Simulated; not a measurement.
# Neighbours in AlPt, shell by shell

AlPt (space group Pm3̄m, No. 221), with a = 3.060 Å. This is the relaxed structure, by PBEsol.

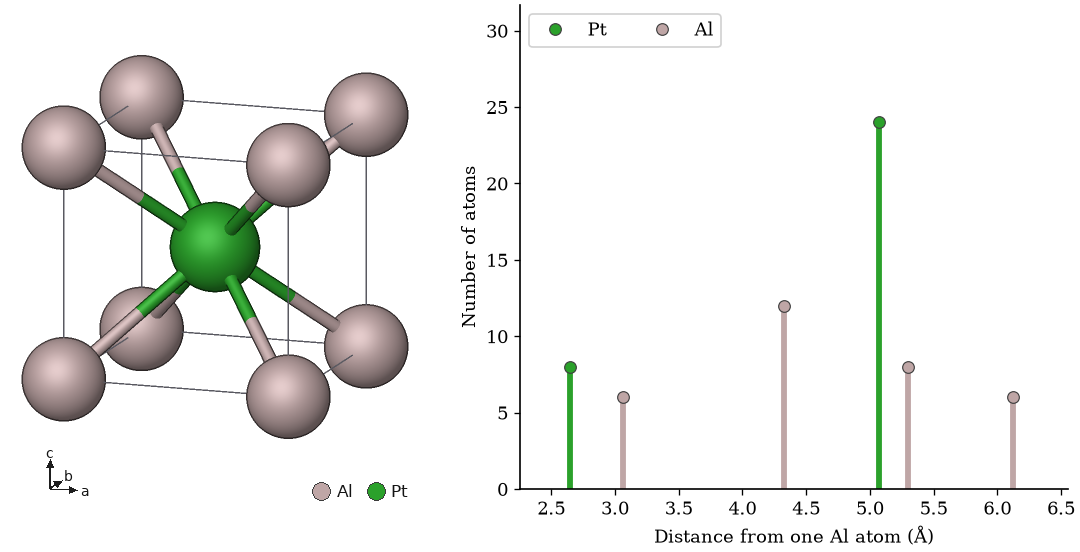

Counting outward from one Al, the atoms come in shells: 8 Pt at 2.65 Å, 6 Al at 3.06 Å, 12 Al at 4.33 Å and 24 Pt at 5.07 Å. A pair distribution function has its peaks at these distances, each broadened by the atoms' motion. The nearest other Al atoms lie 3.06 Å away, 1.15 times as far as the first shell.

| distance (Å) | element | atoms |
| --- | --- | --- |
| 2.650 | Pt | 8 |
| 3.060 | Al | 6 |
| 4.327 | Al | 12 |
| 5.074 | Pt | 24 |
| 5.300 | Al | 8 |
| 6.120 | Al | 6 |

Measured cost: 3.2 s on 4 threads of Intel Xeon Platinum 8488C (Sapphire Rapids), shared host (cell relaxation, PBEsol, AlPt, 2 atoms, k-mesh 14×14×14, cutoff 420 eV).
